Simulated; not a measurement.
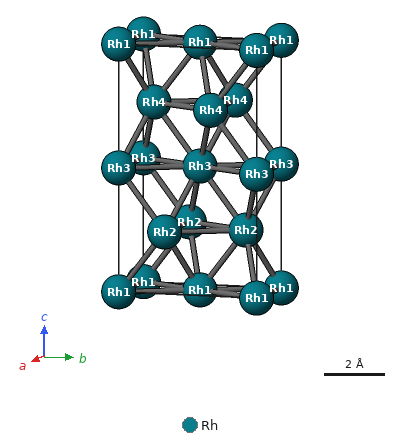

The structure as given in the input (ball-and-stick view of the cell 2 times as large as that of the calculation, set on its symmetry axes, seen slightly off an axis; atoms are numbered from 1 in the order of the input). An atom can appear more than once, as a periodic image. Near neighbours in the periodic cell (some may lie outside the picture): Rh has 12 Rh at 2.61 to 2.78 Å.

**Rh: a failed or faulty run and its cure**

System: Rh (Cmcm, 4 atoms in the cell).
Method of run A: DFT, PBEsol, plane waves, PAW, PAW set soft_1.

The structure derives from a Materials Project entry. Text and figures count atoms from 1; the logs count them from 0 in places.

### Input, run A
```yaml
crystal:
  lattice:
    - [2.6264682751, 0.0, 0.0]
    - [-1.3132341375, 2.4446639143, 0.0]
    - [0.0, 0.0, 8.4072113135]
  atoms:
    - { symbol: Rh, position: [0.0, 0.0, 0.0] }
    - { symbol: Rh, position: [0.3333333333, 0.6666666667, 0.25] }
    - { symbol: Rh, position: [0.0, 0.0, 0.5] }
    - { symbol: Rh, position: [0.6666666667, 0.3333333333, 0.75] }
basis:
  ecutwfc: "400 K"
kpoints:
  mp_grid: { grid: [18, 18, 6] }
hamiltonian:
  xc: pbesol
  pseudopotentials: { kind: paw, paw: { folder: soft_1 } }
scf:
  occupations: { method: gaussian, width: 0.15 }
  max_iter: 100
output:
  forces: true
  eigenvalues: true
  stress: true
```

Command:
```bash
dft run input.yaml --threads 2 --pin off --max-ram 4096MiB --backend cpu --events-out ev --progress --plain --runs-dir out
```

Hardware: 2 threads of Arm Neoverse V1, 24 GiB of memory available, shared host.

### Output (run A)
```
Error: inconsistent input (basis.ecutwfc, kpoints): the smallest per-k basis holds n_pw = 0 plane waves (k-point 1, counted from 0 among those solved) but the deck needs at least 35 band(s) per channel, and no run solves more bands than the smallest per-k basis has plane waves; raise basis.ecutwfc until the smallest per-k basis, which caps the automatic band count, holds at least 35 plane waves
```

### What went wrong, and how is the input to be mended?

The input was spoiled on purpose: a cutoff in the wrong unit (`basis.ecutwfc`). The program refused the input: “inconsistent input (basis.ecutwfc, kpoints): the smallest per-k basis holds n_pw = 0 plane waves (k-point 1, counted from 0 among those solved) but the deck needs at least 35 band(s) per channel, and no run solves more bands than the smallest per-k basis has plane waves …”

A run of the same system that converges differs from this input as follows (lines with − go, lines with + come):
```diff
-  ecutwfc: "400 K"
+  ecutwfc: 420
-  max_iter: 100
```

### Output, shortened to warnings, some set-up lines, iterations and results (run B)
```
Warning: [file] the record states the generating functional pbe (its physics header spells it `PBE`), which answers neither for hamiltonian.xc's functional nor for the pbesol family's — results may be inconsistent (PPs are generated against a specific XC)
Basis set: ecut = 420 eV, 1073 PW (Γ), exchange–correlation on 36×40×120 points (8 copies of the dense FFT grid, shifted against one another)
Symmetry: 8 space group operations
k-points: 364 of 1944
Initial density: superposition of atomic densities (chi_scale 0.1, normalization cell)
[...]
SCF iter   1: F=—  HF=-25357.124039 eV  |F-HF|=—  |Δ(HF+E_count)|=         —  Δρ=1.19e-1  dr2=7.18e0  ethr=3.10e-3  ⟨swp⟩=5.0  Hψ=46972  notcnv=0  defer=1
SCF iter   2: F=—  HF=-25355.277434 eV  |F-HF|=—  |Δ(HF+E_count)|=    1.85e0  Δρ=5.49e-2  dr2=1.47e0  ethr=3.10e-3  ⟨swp⟩=2.0  Hψ=26271  notcnv=0  defer=232
SCF iter   3: F=—  HF=-25354.856597 eV  |F-HF|=—  |Δ(HF+E_count)|=   4.21e-1  Δρ=1.05e-2  dr2=2.66e-2  ethr=2.16e-3  ⟨swp⟩=2.0  Hψ=23342  notcnv=0  defer=232
SCF iter   4: F=—  HF=-25354.856049 eV  |F-HF|=—  |Δ(HF+E_count)|=   5.48e-4  Δρ=1.21e-3  dr2=6.65e-4  ethr=3.91e-5  ⟨swp⟩=2.0  Hψ=24159  notcnv=0  defer=214
SCF iter   5: F=—  HF=-25354.855983 eV  |F-HF|=—  |Δ(HF+E_count)|=   6.58e-5  Δρ=3.26e-4  dr2=3.39e-5  ethr=9.77e-7  ⟨swp⟩=2.3  Hψ=24034  notcnv=0  defer=214
SCF iter   6: F=—  HF=-25354.855995 eV  |F-HF|=—  |Δ(HF+E_count)|=   1.19e-5  Δρ=6.07e-5  dr2=1.51e-6  ethr=4.98e-8  ⟨swp⟩=2.7  Hψ=28220  notcnv=0  defer=214
SCF iter   7: F=—  HF=-25354.855995 eV  |F-HF|=—  |Δ(HF+E_count)|=   1.78e-7  Δρ=1.79e-5  dr2=1.14e-7  ethr=1.47e-10  ⟨swp⟩=7.5  Hψ=56680  notcnv=0
SCF iter   8: F=-25354.855995 eV  HF=-25354.855995 eV  |F-HF|=4.64e-9  |Δ(HF+E_count)|=   1.73e-8  Δρ=3.96e-6  dr2=6.81e-9  ethr=1.47e-10  ⟨swp⟩=3.4  Hψ=41855  notcnv=0
SCF 1 converged in 8 iterations: F = -25354.855995 eV  dr2 = 6.81e-9
SCF converged after 8 iterations
Free energy (F): -25354.855995 eV
Harris-Foulkes:  -25354.855995 eV  (|F-HF|=4.64e-9)
Internal energy: -25354.789467 eV  (E = F + TS)
E sigma→0 (E₀):  -25354.822731 eV
Entropy (-TS):   -0.066528 eV (-16.632 meV/atom)
Fermi energy:    22.843386 eV
--- Per-component energies (eV) ---
  E_band       = -316.174311
  E_kinetic    = 2152.890345
  E_local      = -5814.068071  (includes V_loc(G=0)·N_el)
  E_nonlocal   = 1201.036724
  E_hartree    = 2158.103504
  E_xc         = -804.083127
  E_vxc        = -1012.743020  (∫ρ·V_xc dr)
  E_paw        = -14161.288376  (= ΣΔE_a)
  E_vpaw       = -1159.493450  (= ΣTr[D̂ρ^β])
  E_aug_tail   = 0.000204  (compensation charges beyond the density's cutoff)
  E_ewald      = -10088.485471
  E_core_change = 1.104802  (= ΣΔE_core)
  E_smearing   = -0.066528  (= −TS)
  E_closure    = 0.000000  (closes the sum)
  Σ components = -25354.855995   (vs F -25354.855995, Δ=0.00e0)
--- Forces (eV/Å), atoms counted from 1 ---
  atom   1  Rh     0.00000000    -0.00000000     0.00000000
  atom   2  Rh    -0.00000000    -0.20468324     0.00000000
  atom   3  Rh    -0.00000000    -0.00000000     0.00000000
  atom   4  Rh     0.00000000     0.20468324     0.00000000
  max |Σ_I F_I| component: 2.78e-17 eV/Å
--- Stress (GPa, compression-positive) ---
        8.533491      -0.000000       0.000000
       -0.000000     -13.789268       0.000000
        0.000000       0.000000      14.643520
  P = ⅓ Tr σ = 3.1292 GPa (31.292 kbar)
```

### The two runs side by side

```tsv
quantity	run A	run B
outcome	refused	converged
free energy per atom (eV)	–	−6338.7140
gap on the mesh (eV)	–	0.00
pressure (GPa)	–	3.13
volume per atom (Å³)	–	13.50
largest force (eV/Å)	–	0.205
SCF iterations	–	8
irreducible k-points	–	364
plane waves at Γ	–	1073
```

Notes on run B: The program warns: the PAW datasets were made with another functional.
